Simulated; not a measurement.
# CH₅AlOSi: one molecule under many settings, part 2 of 2

Gaussian basis; the settings change from run to run. The steps go on from the part before.

**9. wB97M-V/pcseg-2**

Set apart from the defaults: charge +1, multiplicity 2, restricted open-shell orbitals, atoms shaken by 0.08 Å, a point charge of 0.50 e beside it, high accuracy.

The input, in.yaml:

```yaml
crystal:
  periodic: [false, false, false]
  atoms:
    - {symbol: C, position_ang: [-0.296923, 0.716085, -1.451458]}
    - {symbol: Si, position_ang: [0.120589, -0.532837, 0.077898]}
    - {symbol: O, position_ang: [1.196345, -0.324112, 1.249117]}
    - {symbol: Al, position_ang: [-0.213596, -0.596352, 2.120470]}
    - {symbol: H, position_ang: [-1.181718, 0.511431, -2.157084]}
    - {symbol: H, position_ang: [-0.364750, 1.672057, -0.955571]}
    - {symbol: H, position_ang: [0.732412, 0.792195, -1.900114]}
    - {symbol: H, position_ang: [0.459232, -1.916920, -0.686516]}
    - {symbol: H, position_ang: [-0.259752, -0.324899, 3.730423]}
basis:
  gaussian: {orbitals: pcseg-2, point_charges: [{charge: 0.50, position_ang: [4.369, -0.012, 0.114]}]}
total_charge: 1
magnetization: {spin_polarized: false, initial_magnetization: 1}
hamiltonian: {xc: {name: wB97M-V}}
accuracy: high
output: {forces: true}
```

Run with:

```bash
$ dft run in.yaml --threads 2 --pin off --events-out ev --progress --plain --max-ram 4352MiB
```

Log:

```text
Functional definition: wB97M-V
  name "wB97M-V"
  cite "Mardirossian & Head-Gordon, J. Chem. Phys. 144, 214110 (2016) doi:10.1063/1.4952647"
  cite "Becke, J. Chem. Phys. 107, 8554 (1997) doi:10.1063/1.475007"
  cite "Vydrov & Van Voorhis, J. Chem. Phys. 133, 244103 (2010) doi:10.1063/1.3521275"
  # Of w^i u^j: cxij and so on, Table III.
  parameter omega = 0.3/bohr
  parameter cx = 0.15
  parameter cx01 = 1.007
  parameter cx10 = 0.259
  parameter css00 = 0.443
  parameter css04 = -1.437
  parameter css10 = -4.535
  parameter css20 = -3.390
  parameter css43 = 4.278
  parameter cos00 = 1.000
  parameter cos10 = 1.358
  parameter cos20 = 2.924
  parameter cos21 = -8.812
  parameter cos60 = -1.390
  parameter cos61 = 9.142
  parameter b = 6.0
  parameter c = 0.01
  gx(w, u) = 1 - cx + cx01*u + cx10*w
  gss(w, u) = css00 + css04*u^4 + css10*w + css20*w^2 + css43*w^4*u^3
  gos(w, u) = cos00 + cos10*w + (cos20 + cos21*u)*w^2 + (cos60 + cos61*u)*w^6
  exchange = spin_sum(e_x_unif_sr(omega)*gx(b97_w, b97_u_x)) + cx*exact_x_sr(omega) + exact_x_lr(omega)
  correlation = spin_sum(e_c_pw_mod_same_spin*gss(b97_w, b97_u_same))
      + integral(e_c_pw_mod_opposite_spin*gos(b97_w_opposite, b97_u_opposite)) + vv10(b, c)
3617 factors; integrals over basis functions are off by at most 2.3e-8 eV
487 factors; integrals over basis functions are off by at most 2.6e-9 eV
mean field evaluation 1: about -17611.4482 eV, gradient 9.5e1 eV
mean field evaluation 2: about -17611.5533 eV, gradient 9.5e1 eV
mean field evaluation 4: about -17627.0640 eV, gradient 3.1e1 eV
mean field evaluation 8: about -17629.2984 eV, gradient 1.3e0 eV
mean field evaluation 16: about -17629.3115 eV, gradient 6.6e-3 eV
mean field evaluation 32: about -17629.3115 eV, gradient 8.9e-7 eV
mean field -17629.31153049 eV, -647.8652491690 hartree, gradient 4.7e-8 eV, S^2 0.750000; 3 other end points of the search recorded, 0 dependent functions left out
the calculation of the forces begins
reference -17629.31153714 eV, -647.8652494132 hartree; 23, 22 occupied and 175, 176 virtual orbitals, 3617 factors
Total energy: -17629.31153714 eV, -647.8652494132 hartree
Atom 0 at    -0.296923     0.716085    -1.451458 Å, force     0.496981    -0.443318     1.441989 eV/Å
Atom 1 at     0.120589    -0.532837     0.077898 Å, force     0.842705    -1.237741   -10.575494 eV/Å
Atom 2 at     1.196345    -0.324112     1.249117 Å, force     0.553820     0.626908    -0.187173 eV/Å
Atom 3 at    -0.213596    -0.596352     2.120470 Å, force    -1.024041     0.194592     8.131104 eV/Å
Atom 4 at    -1.181718     0.511431    -2.157084 Å, force     1.640475     0.002948     1.272508 eV/Å
Atom 5 at    -0.364750     1.672057    -0.955571 Å, force    -0.617228     0.570173    -0.155818 eV/Å
Atom 6 at     0.732412     0.792195    -1.900114 Å, force    -1.007210    -0.581527    -0.147182 eV/Å
Atom 7 at     0.459232    -1.916920    -0.686516 Å, force    -0.664435     1.233627     1.277478 eV/Å
Atom 8 at    -0.259752    -0.324899     3.730423 Å, force    -0.413837    -0.373864    -1.083655 eV/Å
Dipole moment:    -0.782432    -0.114814     0.282923 e Å
```

It took 3.1 min on 2 threads of Arm Neoverse V1, shared host; peak memory 2.1 GiB.

Largest force 10.681 eV/Å.

**10. revPBE0/def2-SVPD**

This run has multiplicity 3, restricted open-shell orbitals, coordinates scaled by 1.12.

The input, in.yaml:

```yaml
crystal:
  periodic: [false, false, false]
  atoms:
    - {symbol: C, position_ang: [-0.228756, 0.819900, -1.496957]}
    - {symbol: Si, position_ang: [0.047599, -0.704343, -0.097823]}
    - {symbol: O, position_ang: [1.298109, -0.335476, 1.266433]}
    - {symbol: Al, position_ang: [-0.243910, -0.603948, 2.435093]}
    - {symbol: H, position_ang: [-1.142490, 0.532532, -2.260082]}
    - {symbol: H, position_ang: [-0.487525, 1.888870, -0.965055]}
    - {symbol: H, position_ang: [0.790642, 0.952558, -2.165278]}
    - {symbol: H, position_ang: [0.376528, -2.112899, -0.936393]}
    - {symbol: H, position_ang: [-0.311300, -0.488827, 4.201022]}
basis:
  gaussian: {orbitals: def2-SVPD}
magnetization: {spin_polarized: false, initial_magnetization: 2}
hamiltonian: {xc: {name: revPBE0}}
```

Same command.

Log:

```text
Functional definition: revPBE0
  name "revPBE0"
  cite "Zhang & Yang, Phys. Rev. Lett. 80, 890 (1998) doi:10.1103/PhysRevLett.80.890"
  cite "Adamo & Barone, J. Chem. Phys. 110, 6158 (1999) doi:10.1063/1.478522"
  cite "Perdew, Burke & Ernzerhof, Phys. Rev. Lett. 77, 3865 (1996) doi:10.1103/PhysRevLett.77.3865"
  parameter a = 0.25
  parameter kappa = 1.245
  parameter beta = 0.06672455060314922
  exchange = (1 - a)*pbe_x(kappa = kappa, mu = beta*pi^2/3) + a*exact_x
  correlation = pbe_c(beta = beta)
1164 factors; their error is unknown
mean field evaluation 1: about -17616.3742 eV, gradient 6.3e1 eV
mean field evaluation 2: about -17524.7648 eV, gradient 1.6e2 eV
mean field evaluation 4: about -17625.3289 eV, gradient 1.3e1 eV
mean field evaluation 8: about -17625.8607 eV, gradient 2.2e-1 eV
mean field evaluation 16: about -17625.9813 eV, gradient 3.2e-4 eV
mean field evaluation 32: about -17610.0099 eV, gradient 3.0e1 eV
mean field -17625.98134595 eV, -647.7428671444 hartree, gradient 2.5e-5 eV, S^2 2.000000; 2 other end points of the search recorded, 0 dependent functions left out
reference -17625.98140298 eV, -647.7428692404 hartree; 24, 22 occupied and 107, 109 virtual orbitals, 1164 factors
Total energy: -17625.98140298 eV, -647.7428692404 hartree
```

Wall time 7.5 s (2 threads of Arm Neoverse V1, shared host); peak memory 0.46 GiB.

**11. The runs in one table**

| level | charge | multiplicity | geometry | functions | energy (eV) | time |
| --- | --- | --- | --- | --- | --- | --- |
| HSE06/6-31G* | 0 | 3 | relaxed | 78 | -17626.767 | 12 s |
| RPBE/def2-TZVP | 0 | 1 | relaxed | 166 | -17670.001 | 2.8 s |
| B2PLYP/STO-3G | 0 | 1 | relaxed | 33 | -17414.906 | 3 s |
| CAM-B3LYP/STO-3G | 1 | 2 | shaken | 33 | -17416.205 | 1.6 s |
| rPW86-PBE/aug-cc-pVTZ | 0 | 1 | relaxed | 307 | -17664.900 | 20 s |
| BLYP/ANO-RCC-VTZP | 0 | 1 | relaxed | 198 | -17673.160 | 5.5 s |
| B2PLYP/cc-pVTZ | 1 | 2 | relaxed | 198 | -17625.994 | 37 s |
| wB97M-V/pcseg-2 | 1 | 2 | shaken, point charge | 198 | -17629.312 | 3.1 min |
| revPBE0/def2-SVPD | 0 | 3 | scaled | 131 | -17625.981 | 7.5 s |

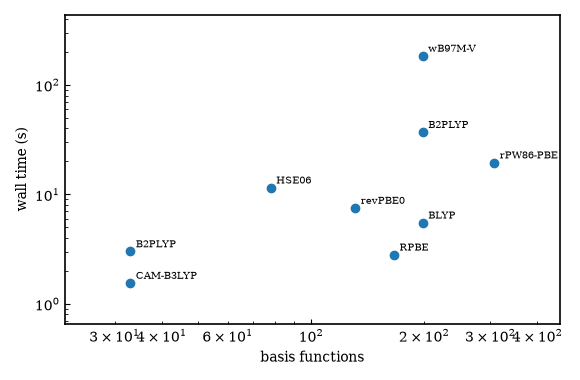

Wall time against the number of basis functions (shared host).

**12. Summary of results**

This closing draws on all 2 parts.

| quantity | value |
| --- | --- |
| runs | 9 |
| quickest | CAM-B3LYP/STO-3G, 1.6 s |
| slowest | wB97M-V/pcseg-2, 3.1 min |
| spread of total energies, same state and geometry | 258.3 eV |
| dipole, same state and geometry | 1.24 to 2.29 D |

**Reading.** wB97M-V/pcseg-2 took 119 times as long as CAM-B3LYP/STO-3G. The jobs differ in tasks and options as well as level. The totals spread over 258 eV; they can't be compared across methods or bases. Some of these runs are scalar-relativistic and others not, which shifts the totals of all-electron atoms past neon by eV; core potentials, where a basis has them, take the core out of the total altogether. At the PBE0-D4/def2-TZVP geometry and in the same state, runs without warnings or point charges leave forces up to 3.61 eV/Å (B2PLYP/STO-3G). At that geometry and state the dipole changes by 85 % between the lowest and highest value.
